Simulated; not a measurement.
# Band structure of TaCuN₂

TaCuN₂, trigonal, space group R3̄m (No. 166), a = 3.122 Å and c = 17.342 Å. The plot shows bands taken from a PBEsol calculation by the program (a plane-wave cutoff of 420 eV and 15 × 15 × 15 k-points). Dots are the computed points. Zero is the top of the valence band.

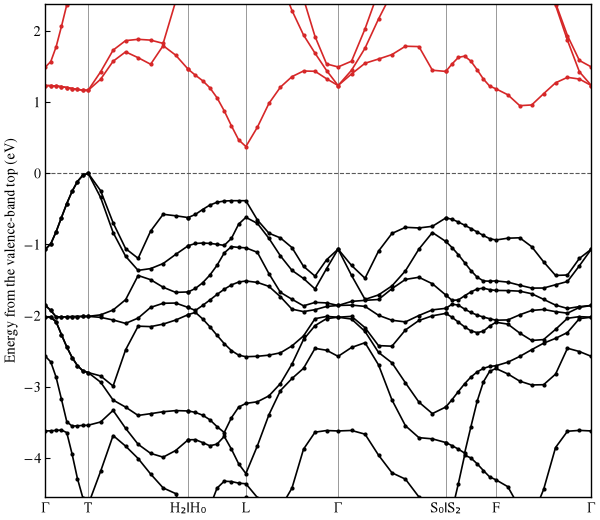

## Questions

1. Where on the path is the highest filled state?
2. Where is the bottom of the conduction band?
3. Is the gap on this path direct, and how large is it?

## Answers

1. At T.
2. At L.
3. Indirect, 0.37 eV; the smallest vertical gap is 0.76 eV.

No spin–orbit coupling is included, which for Ta changes the bands noticeably.

Measured cost of the runs behind these results (PBEsol, TaCuN2, 4 atoms, k-mesh 15×15×15, cutoff 420 eV), all on 2 threads of Intel Xeon Platinum 8259CL at 2.50GHz (Skylake/Cascade Lake), shared host:

| run | dense mesh | wall time |
| --- | --- | --- |
| cell relaxation | – | 65 s |
| SCF, dense-mesh levels and bands, from a saved state | 18×18×18 | 24 s |
